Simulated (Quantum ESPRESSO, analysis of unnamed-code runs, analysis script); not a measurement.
## Be_Al in Al2O3 (R-3c): levels and formation energies (Quantum ESPRESSO)

At which Fermi levels does Be_Al in Al2O3 (R-3c) change its charge? Model: a cell of 80 host atoms with 1 Al taken out and 1 Be put in.

Calculated with Quantum ESPRESSO 7.5; Quantum ESPRESSO plane-wave DFT, PBEsol, GBRV 1.5 PBEsol potentials.

## 1. The structure

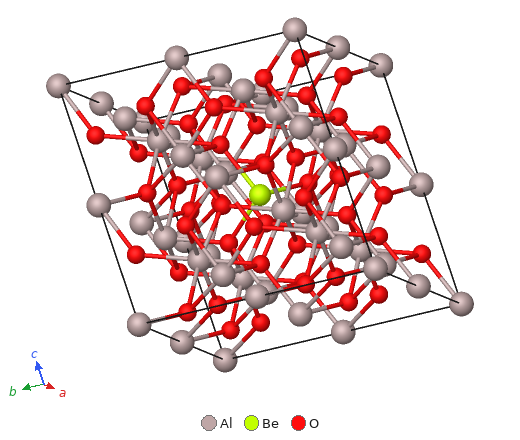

Start, viewed from a free direction; aluminium light grey, beryllium green, oxygen red. Bonds to atoms that aren't drawn are left out. Some periodic images of atoms are drawn too.

The cell holds 80 atoms: 31 Al, 1 Be and 48 O. Cell: a = 10.292 Å, b = 10.292 Å, c = 10.292 Å, α = 55.4°, β = 55.4°, γ = 55.4°. It derives from Al2O3 (space group R-3c). Nearest the centre at fractional (0.426, 0.426, 0.426): Be2 at 0.00 Å, O49 at 1.86 Å, O20 at 1.86 Å, O26 at 1.86 Å, O25 at 1.98 Å, O18 at 1.98 Å, O47 at 1.98 Å, Al1 at 2.66 Å.

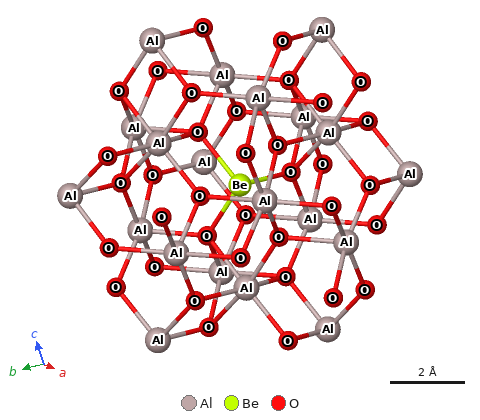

The atoms within 5 Å of the centre.

Structure file:

```xyz
80
Lattice="4.7800 2.7597 8.6863 -4.7800 2.7597 8.6863 0.0000 -5.5194 8.6863" Properties=species:S:1:pos:R:3 pbc="T T T"
Al    0.0000    0.0000    8.4418
Be    0.0000    0.0000   11.1023
Al    0.0000    0.0000    1.9271
Al    0.0000    0.0000    4.5876
O     0.9281   -1.3799    5.4289
O     1.6590    0.1138    7.6005
O    -1.6590   -0.1138    5.4289
O     0.7310    1.4937    5.4289
O    -0.7310   -1.4937    7.6005
O    -0.9281    1.3799    7.6005
Al    0.0000   -2.7597   12.7850
Al    0.0000   -2.7597   15.4455
Al    0.0000   -2.7597    6.2703
Al    0.0000   -2.7597    8.9307
O     0.9281   -4.1396    9.7721
O     1.6590   -2.6459   11.9436
O    -1.6590   -2.8735    9.7721
O     0.7310   -1.2661    9.7721
O    -0.7310   -4.2534   11.9436
O    -0.9281   -1.3799   11.9436
Al   -2.3900    1.3799   12.7850
Al   -2.3900    1.3799   15.4455
Al   -2.3900    1.3799    6.2703
Al   -2.3900    1.3799    8.9307
O    -1.4619    0.0000    9.7721
O    -0.7310    1.4937   11.9436
O    -4.0490    1.2661    9.7721
O    -1.6590    2.8735    9.7721
O    -3.1210   -0.1138   11.9436
O    -3.3181    2.7597   11.9436
Al   -2.3900   -1.3799   17.1281
Al   -2.3900   -1.3799   19.7886
Al   -2.3900   -1.3799   10.6134
Al   -2.3900   -1.3799   13.2739
O    -1.4619   -2.7597   14.1152
O    -0.7310   -1.2661   16.2868
O    -4.0490   -1.4937   14.1152
O    -1.6590    0.1138   14.1152
O    -3.1210   -2.8735   16.2868
O    -3.3181    0.0000   16.2868
Al    2.3900    1.3799   12.7850
Al    2.3900    1.3799   15.4455
Al    2.3900    1.3799    6.2703
Al    2.3900    1.3799    8.9307
O     3.3181    0.0000    9.7721
O     4.0490    1.4937   11.9436
O     0.7310    1.2661    9.7721
O     3.1210    2.8735    9.7721
O     1.6590   -0.1138   11.9436
O     1.4619    2.7597   11.9436
Al    2.3900   -1.3799   17.1281
Al    2.3900   -1.3799   19.7886
Al    2.3900   -1.3799   10.6134
Al    2.3900   -1.3799   13.2739
O     3.3181   -2.7597   14.1152
O     4.0490   -1.2661   16.2868
O     0.7310   -1.4937   14.1152
O     3.1210    0.1138   14.1152
O     1.6590   -2.8735   16.2868
O     1.4619    0.0000   16.2868
Al    0.0000    2.7597   17.1281
Al    0.0000    2.7597   19.7886
Al    0.0000    2.7597   10.6134
Al    0.0000    2.7597   13.2739
O     0.9281    1.3799   14.1152
O     1.6590    2.8735   16.2868
O    -1.6590    2.6459   14.1152
O     0.7310    4.2534   14.1152
O    -0.7310    1.2661   16.2868
O    -0.9281    4.1396   16.2868
Al    0.0000    0.0000   21.4713
Al    0.0000    0.0000   24.1317
Al    0.0000    0.0000   14.9565
Al    0.0000    0.0000   17.6170
O     0.9281   -1.3799   18.4584
O     1.6590    0.1138   20.6299
O    -1.6590   -0.1138   18.4584
O     0.7310    1.4937   18.4584
O    -0.7310   -1.4937   20.6299
O    -0.9281    1.3799   20.6299
```

Screening for the image-charge correction: ε∞ = (3.30, 3.30, 3.26) along x, y and z, ε0 = (9.71, 9.71, 11.85) along x, y and z, from a response run on this crystal (DFPT, PBEsol, ph.x of Quantum ESPRESSO) at that run's own cell.

The cell's shortest repeat is 9.6 Å.

## 2. Quantum ESPRESSO: the charge states

Each charge needs its own total energy at its own relaxed structure. These runs start from structures relaxed at a lower cutoff in the same cell. A uniform background keeps charged cells neutral.

Method: Quantum ESPRESSO plane-wave DFT, PBEsol, GBRV 1.5 PBEsol potentials. One state in full; the table below says how the others differ.

Input file pw.in:

```
&CONTROL
  calculation = 'relax'
  prefix = 'pwscf'
  outdir = './tmp'
  pseudo_dir = './pseudo'
  tprnfor = .true.
  disk_io = 'low'
  nstep = 70
  forc_conv_thr = 0.00097
  etot_conv_thr = 0.0001
/
&SYSTEM
  ibrav = 0
  nat = 80
  ntyp = 3
  ecutwfc = 40
  ecutrho = 324
  nbnd = 197
  occupations = 'fixed'
  tot_charge = -1
  nosym = .true.
/
&ELECTRONS
  conv_thr = 8d-08
  electron_maxstep = 100
  mixing_beta = 0.5
/
&IONS
  ion_dynamics = 'bfgs'
/
ATOMIC_SPECIES
Al    26.9815 al_pbesol_v1.uspp.F.UPF
Be     9.0122 be_pbesol_v1.4.uspp.F.UPF
O     15.9990 o_pbesol_v1.2.uspp.F.UPF
CELL_PARAMETERS angstrom
   4.7799813494    2.7597235716    8.6862846280
  -4.7799813494    2.7597235716    8.6862846280
   0.0000000000   -5.5194471434    8.6862846280
ATOMIC_POSITIONS crystal
Al     0.3298283535    0.3299913940    0.3292138594
Be     0.4456889382    0.4452779740    0.4445748142
[... 8 atom lines left out ...]
Al     0.3241938163    0.3248047094    0.8216025632
[... 6 atom lines left out ...]
O      0.3708538346    0.2140020955    0.5315257038
[... 1 atom line left out ...]
O      0.2847843012    0.4731779962    0.6189401253
[... 4 atom lines left out ...]
O      0.2139481386    0.5321753562    0.3702130706
O      0.4730712248    0.6198661577    0.2840753244
[... 6 atom lines left out ...]
Al     0.0841802915    0.5697351602    0.5656459447
[... 13 atom lines left out ...]
O      0.5319243970    0.3709323328    0.2138690721
[... 1 atom line left out ...]
O      0.6197753279    0.2848868217    0.4724225612
[... 3 atom lines left out ...]
Al     0.5663884694    0.0843256430    0.5691144176
[... 9 atom lines left out ...]
Al     0.5695162017    0.5664416543    0.0838641685
[... 16 atom lines left out ...]
O      0.7765945993    0.9742979058    0.6240018501
K_POINTS crystal
1
0.25 0.25 0.25 1.0
```

Input file pp_potential.in:

```
&INPUTPP
  prefix = 'pwscf'
  outdir = './tmp'
  filplot = 'potential.dat'
  plot_num = 11
/
&PLOT
  nfile = 1
  filepp(1) = 'potential.dat'
  iflag = 3
  output_format = 6
  fileout = 'potential.cube'
/
```

The run is started by

```
OMP_NUM_THREADS=1 mpirun -n 4 pw.x -in pw.in > pw.out
OMP_NUM_THREADS=1 mpirun -n 4 pp.x -in pp_potential.in > pp_potential.out
```

What it wrote:

```text
[shortened: banners, details of potentials and solvers, and blank lines are left out]
     one sub-group per band group will be used
     scalapack distributed-memory algorithm (size of sub-group:  2*  2 procs)
     bravais-lattice index     =            0
     lattice parameter (alat)  =      19.4482  a.u.
     unit-cell volume          =    4639.5269 (a.u.)^3
     number of atoms/cell      =           80
     number of atomic types    =            3
     number of electrons       =       386.00
     number of Kohn-Sham states=          197
     kinetic-energy cutoff     =      40.0000  Ry
     charge density cutoff     =     324.0000  Ry
     scf convergence threshold =      8.0E-08
     mixing beta               =       0.5000
     number of iterations used =            8  plain     mixing
     energy convergence thresh.=      1.0E-04
     force convergence thresh. =      9.7E-04
     Exchange-correlation= SLA  PW   PSX  PSC
                           (   1   4  10   8   0   0   0)
     nstep                     =           70
     crystal axes: (cart. coord. in units of alat)
               a(1) = (   0.464457   0.268155   0.844022 )
               a(2) = (  -0.464457   0.268155   0.844022 )
               a(3) = (   0.000000  -0.536309   0.844022 )
     PseudoPot. # 1 for Al read from file:
     al_pbesol_v1.uspp.F.UPF
     Pseudo is Ultrasoft + core correction, Zval =  3.0
[...]
PseudoPot. # 2 for Be read from file:
     be_pbesol_v1.4.uspp.F.UPF
     Pseudo is Ultrasoft, Zval =  4.0
[...]
PseudoPot. # 3 for O  read from file:
     o_pbesol_v1.2.uspp.F.UPF
     Pseudo is Ultrasoft + core correction, Zval =  6.0
[...]
convergence has been achieved in  10 iterations
     Forces acting on atoms (cartesian axes, Ry/au):
     atom    1 type  1   force =    -0.00001043   -0.00020300   -0.00023181
[...]
Total force =     0.008277     Total SCF correction =     0.000080
[...]
number of scf cycles    =   1
     number of bfgs steps    =   0
     energy             new  =   -1791.8227479506 Ry
     new trust radius        =       0.0015614921 bohr
[...]
ATOMIC_POSITIONS (crystal)
Al               0.3298165814        0.3299807761        0.3292221271
[...]
Self-consistent Calculation
     iteration #  1     ecut=    40.00 Ry     beta= 0.50
     total energy              =   -1791.82280153 Ry
     estimated scf accuracy    <       0.00001087 Ry
     iteration #  2     ecut=    40.00 Ry     beta= 0.50
     total energy              =   -1791.82280271 Ry
     estimated scf accuracy    <       0.00000067 Ry
     iteration #  3     ecut=    40.00 Ry     beta= 0.50
[...]
k = 0.0000 0.0000 0.2962 ( 19818 PWs)   bands (ev):
   -89.1547 -11.7008 -11.1743 -10.7500 -10.7335 -10.7153 -10.6663 -10.6542
[...]
highest occupied, lowest unoccupied level (ev):     7.6625   13.6442
!    total energy              =   -1791.82280285 Ry
     estimated scf accuracy    <       0.00000006 Ry
[...]
convergence has been achieved in   3 iterations
     Forces acting on atoms (cartesian axes, Ry/au):
     atom    1 type  1   force =     0.00000349   -0.00002625   -0.00012306
[...]
Total force =     0.005233     Total SCF correction =     0.000355
[...]
bfgs converged in   2 scf cycles and   1 bfgs steps
[...]
End of BFGS Geometry Optimization
     Final energy             =   -1791.8228028450 Ry
[...]
ATOMIC_POSITIONS (crystal)
Al               0.3298165814        0.3299807761        0.3292221271
[...]
JOB DONE.
```

Elapsed: 2.2 min, on 4 MPI ranks of Arm Neoverse V1, shared host; peak memory 1.9 GiB.

The runs, on 4 MPI ranks of Arm Neoverse V1, shared host:

| charge | moment held (μB) | k-points | occupations | outcome | force calls | largest force component (eV/Å) | time |
| --- | --- | --- | --- | --- | --- | --- | --- |
| −1 | no spin | one point at (¼, ¼, ¼) | fixed | converged | 2 | 0.023 | 2.2 min |
| 0 | 1 | one point at (¼, ¼, ¼) | fixed | converged | 5 | 0.024 | 14 min |

## 3. Corrections and levels

A charged cell interacts with its periodic copies and the background. The energy of a point charge, screened by the host's static dielectric constant, removes the leading part. The potential at far atoms (Gaussian weight of 0.7 Å), less the host's and less the model's, gives a shift, which enters times the charge.

The host is the defect-free supercell at the same k-points; band edges come from the unit cell, dense mesh. Chemical potentials: Al (fcc), Be (hcp) and O (O2 molecule), in the same program.

Quantum ESPRESSO, by state, in eV:

| charge | moment (μB) | energy over the host, electrons at the valence top | point-charge term | shift at far sites | its spread | correction |
| --- | --- | --- | --- | --- | --- | --- |
| −1 | 0 | -287.354 | 0.227 | -0.094 | 0.013 | 0.321 |
| 0 | 1 | -287.527 | 0.000 | -0.148 | 0.017 | 0.000 |

Potentials at atomic sites for charge −1, some of the atoms:

| atom | distance from the model charge, at the starting site (Å) | potential less the host's (eV) | point-charge model (eV) |
| --- | --- | --- | --- |
| O20 | 1.816 | 0.282 | 0.315 |
| O25 | 2.071 | 0.762 | 0.240 |
| Al11 | 3.213 | -0.186 | 0.019 |
| O50 | 3.240 | -0.138 | 0.010 |
| Al54 | 3.505 | -0.198 | -0.009 |
| O17 | 3.568 | -0.059 | -0.017 |
| O6 | 3.890 | 0.190 | -0.022 |
| O35 | 4.327 | -0.160 | -0.054 |
| O30 | 4.396 | -0.147 | -0.059 |
| O48 | 4.461 | -0.126 | -0.065 |
| Al52 | 4.772 | -0.151 | -0.057 |
| O7 | 5.074 | -0.168 | -0.070 |
| O37 | 5.259 | -0.163 | -0.090 |
| O56 | 5.391 | -0.172 | -0.092 |
| Al61 | 5.469 | -0.185 | -0.079 |
| Al71 | 5.763 | -0.194 | -0.088 |

Levels between the charges obtained, the lowest state of each, in eV from the valence top:

| level | corrected | uncorrected |
| --- | --- | --- |
| (0/−1) | 0.494 | 0.172 |

Limit set by the element alone; other compounds of these elements are not counted. Chemical potentials from the elements' reference states: Al 0.00 eV, O -5.17 eV, Be 0.00 eV. Formation energies (Al-rich), with the Fermi level at the valence top and at the conduction bottom (gap 5.99 eV):

| charge | at valence top (eV) | at conduction bottom (eV) | correction included (eV) |
| --- | --- | --- | --- |
| 0 | 4.10 | 4.10 | 0.00 |
| −1 | 4.59 | -1.40 | 0.32 |

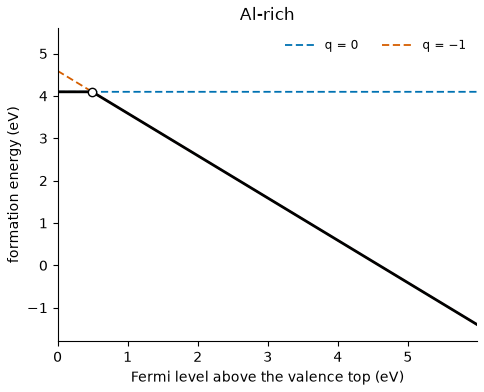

Formation energy against Fermi level; the thick line follows the lowest charge state and circles mark the transition levels.

Limit set by the element alone; other compounds of these elements are not counted. Chemical potentials from the elements' reference states: O 0.00 eV, Al -7.75 eV, Be 0.00 eV. Formation energy by charge state (O-rich; gap 5.99 eV):

| charge | at valence top (eV) | at conduction bottom (eV) | correction included (eV) |
| --- | --- | --- | --- |
| 0 | -3.66 | -3.66 | 0.00 |
| −1 | -3.16 | -9.15 | 0.32 |

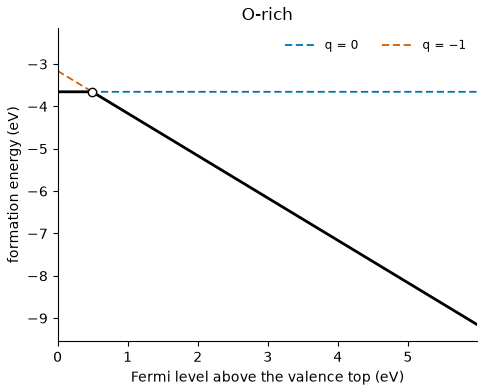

Formation energy against Fermi level; the thick line follows the lowest charge state and circles mark the transition levels.

## 4. Outcome

```
gap of the host                                                                                             : 5.99 eV
level (0/minus 1)                                                                                           : 0.49 eV above the valence top
formation energy at charge 0, Fermi level at the valence top, the exchanged atoms from their elements       : 4.10 eV
formation energy at charge minus 1, Fermi level at the valence top, the exchanged atoms from their elements : 4.59 eV
```

**Reading.** With Quantum ESPRESSO, Be_Al has (0/−1) at 0.49 eV above the valence top, in a gap of 5.99 eV (charges −1 to 0 were run). The largest correction, 0.321 eV at charge −1, is 0.227 eV from the point charge and 0.094 eV from the shift. At some charges Be2 ends up to 0.6 Å off the site that it was put on. Under Al-rich conditions the lowest formation energy of the charges run is negative for Fermi levels from 4.59 to 5.99 eV. Under O-rich conditions the lowest formation energy of the charges run is negative for Fermi levels from 0.00 to 5.99 eV. The foreign element is taken from its own standard phase; compounds that it forms with the host's elements would lower its chemical potential, for oxides and fluorides by several eV, and raise these energies as much. Where the chemical potentials rest on the O2 molecule, as in the limit rich in that element, it is taken at 0 K, with no correction of the binding and no zero-point energy. What this leaves open: one k-point off the zone centre stands for the whole zone; PBEsol makes the gap too small and tends to spread out bound carriers.

[Logs are printed without paths, hosts, clocks, repeated set-up lines and the standing remarks that a program may print on its own settings, such as how far it seeks lower states.]

[Hosts, paths, dates, database ids (printed as entryN), source tags and the programs' standing remarks are cut or masked in the printed files.]

[Where a table of states has a column of steps, it counts the stored structures, which are thinned; the runs took as many ionic steps or more.]

[For some hosts the program warned that the k-mesh of the response run may be too coarse for force constants and the static dielectric constant; such warnings are not shown here.]
